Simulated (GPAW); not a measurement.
# A GW chain in GPAW: MgF2 (P4_2/mnm), part 2 of 2

Wanted: ground state, empty states, screening and self-energy for MgF2 (P4_2/mnm).

GPAW 26.7.0; LDA and many-body steps on it, plane waves. Known limits of the many-body steps: not at the basis limit; coarse k mesh.

So far. Step 3 (Bands along the symmetry lines): The gap is 6.767 eV, as in the run before at this level. Step 4 (Empty states on the mesh, 4×4×4 mesh, 96 bands): On this mesh the gap is 6.767 eV.

### Step 5. Screening and self-energy, 4×4×4 mesh, 86 bands, screening to 70 eV

G0W0 replaces the xc potential by the self-energy, built once from these orbitals. Only a window of levels is corrected, while the sums run over the empty bands that the input names.

This step: G0W0 on LDA, plane waves, PAW.

File run.py:

```python
import json
import numpy as np
from gpaw.mpi import world
from gpaw.response.g0w0 import G0W0

gw = G0W0('full.gpw',
    filename='gw',
    kpts=[0],
    bands=(22, 26),
    ecut=70,
    nbands=86,
    integrate_gamma='WS',
    ppa=True)
gw.calculate()
res = {mode: {k: v for k, v in r.items() if k != 'sigma_eskwn'}
       for mode, r in gw.all_results.items()}

if world.rank == 0:
    with open('result.json', 'w') as f:
        json.dump(res, f, default=lambda x: x.tolist())
```

Run with:

```bash
mpirun -n 8 gpaw python run.py
```

Numbers of over 12 decimals in the logs are rounded to 6 here.

What it wrote:

```text
Using integrator: PointIntegrator
FrequencyGridDescriptor(from 0.000+0.000j to 0.000+27.211j eV, 2 points)
Nonperiodic BCs:  [False False False]
Using integrator: PointIntegrator
FrequencyGridDescriptor(from 0.000+0.000j to 0.000+27.211j eV, 2 points)
Nonperiodic BCs:  [False False False]
  ___  _ _ _
 |   || | | |
 | | || | | |
 |__ ||_____|
 |___|

BZ k-points: Symmetries present (total): 8

  [... matrices ...]
64 k-points: 4 x 4 x 4 Monkhorst-Pack grid + [1/8,1/8,1/8]
21 k-points in the irreducible part of the Brillouin zone
       k-points in crystal coordinates                weights
   0:     0.00000000    0.00000000    0.00000000          1/64
   1:     0.00000000    0.00000000    0.25000000          2/64
   2:     0.00000000    0.00000000    0.50000000          1/64
   3:     0.25000000   -0.25000000    0.00000000          2/64
   4:     0.25000000   -0.25000000    0.25000000          4/64
   5:     0.25000000   -0.25000000    0.50000000          2/64
   6:     0.25000000    0.00000000    0.00000000          4/64
   7:     0.25000000    0.00000000    0.25000000          8/64
   8:     0.25000000    0.00000000    0.50000000          4/64
   9:     0.25000000    0.25000000    0.00000000          2/64
          ...
  20:     0.50000000    0.50000000    0.50000000          1/64

Distributing spins, k-points and bands (1 x 1 x 4) over 8 processes
Number of blocks: 1

Quasi particle states:
k-points (IBZ indices): [0]
Band range: (22, 26)
  [... matrices ...]
Computational parameters:
Plane wave cut-off: 70 eV
Number of bands: 86
Coulomb cutoff: None
Broadening: 0.1 eV

fxc modes: GW
Kernel: RPA
Using Godby-Needs plasmon-pole approximation:
  Fitting energy: i*E0, E0 = 1.000 Hartree
Summing all q:

Calculating screened Coulomb potential
No Coulomb truncation
FrequencyGridDescriptor(from 0.000+0.000j to 0.000+27.211j eV, 2 points)
Removing empty qpoint cache files...

Calculating chi0 body with:
    Ground state adapter containing:
    Number of spins: 1
    Number of kpoints: 64
    Number of irreducible kpoints: 21
    Number of completely occupied states: 24
    Number of partially occupied states: 24
    Occupied states memory: 4.805419921875 M / cpu

    Linear response parametrization:
    q_c: [0.0, 0.0, 0.0]
    Number of frequency points: 2
    Planewave cutoff: 70.0
    Number of bands: 86
    Number of planewaves: 73
    Broadening (eta): 1e-06
    comm.size: 8
    kncomm.size: 8
    blockcomm.size: 1

    Memory estimate of potentially large arrays:
        chi0_wGG: 0.162628 M / cpu
Integrating chi0 body.

Symmetries of q_c:
    Direct symmetries (Uq -> q): 8
    Indirect symmetries (TUq -> q): 0
In total 8 allowed symmetries.

  [... matrices ...]
21 groups of equivalent kpoints. 67.1875% reduction.

Integral kind: response function
Integrating chi0 head and wings.

Symmetries of q_c:
    Direct symmetries (Uq -> q): 8
    Indirect symmetries (TUq -> q): 0
In total 8 allowed symmetries.

  [... matrices ...]
21 groups of equivalent kpoints. 67.1875% reduction.

Integral kind: response function wings

Calculating chi0 body with:
    Ground state adapter containing:
    Number of spins: 1
    Number of kpoints: 64
    Number of irreducible kpoints: 21
    Number of completely occupied states: 24
    Number of partially occupied states: 24
    Occupied states memory: 4.805419921875 M / cpu

[... the further q-points ...]

Results:
f:      Occupation numbers
eps:     KS-eigenvalues [eV]
vxc:     KS vxc [eV]
exx:     Exact exchange [eV]
sigma:   Self-energies [eV]
dsigma:  Self-energy derivatives
Z:       Renormalization factors
qp:      QP-energies [eV]

k-point 0 (0): (0.000, 0.000, 0.000)                GW
band       f     eps     vxc     exx   sigma  dsigma       Z      qp
                                                                   GW
  22   1.000  -0.618 -24.461 -32.024   4.835  -0.204   0.831  -2.884
  23   1.000  -0.292 -24.506 -32.234   4.925  -0.205   0.830  -2.617
  24   0.000   6.475 -12.797  -7.591  -2.788  -0.114   0.897   8.645
  25   0.000  11.556 -11.691  -5.794  -3.051  -0.118   0.894  14.102
```

The job ended after 57 s (8 MPI ranks of Arm Neoverse V1, shared host; peak memory 2.5 GiB; 7.5 min of CPU time).

Numbers from this step:

```
G0W0 gap on the points computed              : 11.26 eV
least direct G0W0 gap on the computed points : 11.26 eV
Z at the valence top                         : 0.8296
Z at the conduction bottom                   : 0.8974
starting gap on the mesh                     : 6.767 eV
k of the valence top                         : 0, 0, 0
k of the conduction bottom                   : 0, 0, 0
```

The gap on the mesh goes from 6.77 eV to 11.26 eV, a correction of +4.49 eV.

Limits: finite bands, cutoff and mesh; coarse k mesh. v1 is the top filled band, c1 the lowest empty one. The levels before and after the correction (eV, zero at the valence-band top of each column):

|  | conduction bottom | valence top |
| --- | --- | --- |
| Kohn-Sham | 6.77 | 0.00 |
| G0W0 | 11.26 | 0.00 |

|  | level | energy (eV) |
| --- | --- | --- |
| Kohn-Sham | Γ v2 | -0.326 |
| Kohn-Sham | Γ v1 | 0.000 |
| Kohn-Sham | Γ c1 | 6.767 |
| Kohn-Sham | Γ c2 | 11.849 |
| G0W0 | Γ v2 | -0.267 |
| G0W0 | Γ v1 | 0.000 |
| G0W0 | Γ c1 | 11.262 |
| G0W0 | Γ c2 | 16.718 |

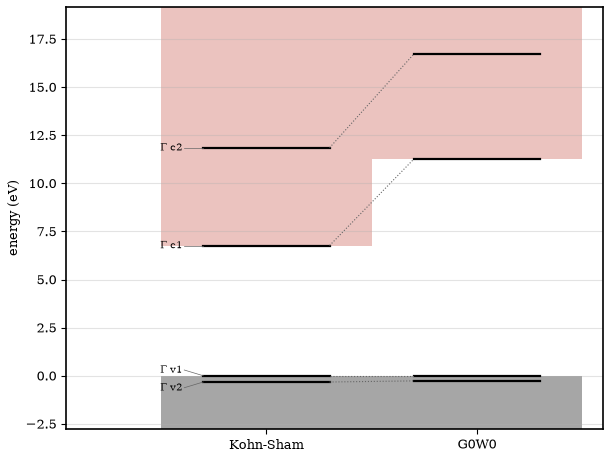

Levels before and after the correction. Shaded: valence and conduction bands.

### Step 6. Where the time went

Times are wall times on 8 MPI ranks of Arm Neoverse V1, shared host, good to a factor of about two.

| step | time | share | memory (GiB) |
| --- | --- | --- | --- |
| ground state | 18 s | 14 % | 1.4 |
| bands along the symmetry lines | 23 s | 19 % | 1.5 |
| empty states on the mesh | 25 s | 21 % | 1.6 |
| screening and self-energy | 57 s | 46 % | 2.5 |

### Step 7. Results

* LDA gap: 6.77 eV, direct
* G0W0 gap on the mesh: 11.26 eV
* GW settings: 4×4×4 mesh, 86 bands, screening to 70 eV, Godby-Needs plasmon pole
* known limits: not at the basis limit; coarse k mesh

In words: G0W0 moves the gap on the mesh from 6.77 eV to 11.26 eV (+4.49 eV), with Z of 0.83 and 0.90 at the edges. Only 1 of the mesh's irreducible points was corrected, so a valley elsewhere could overtake. The dearest step here is «screening and self-energy». Bands and cutoff are finite, so the gap is not at the basis limit. The miss can reach some tenths of an eV and take either sign; the mesh is an error of its own. These stock PAW sets were not made for GW. In the G0W0 run levels were corrected at 1 k point alone, so a gap called «on the mesh» is the least over those, and an edge elsewhere would be missed. The 4×4×4 mesh is coarse for this cell, which bears on the long-range parts of exchange and screening.

[Paths, hosts, dates, memory and timing lines, banners, echoed tables and standing remarks are left out of the program output.]

[Logs are printed without paths, hosts, clocks, repeated set-up lines and the standing remarks that a program may print on its own settings, such as how far it seeks lower states.]

[Runs of the session that timed out or met a known fault of the program may be left out.]

[Hosts, paths, dates, database ids (printed as entryN), source tags and the programs' standing remarks are cut or masked in the printed files.]
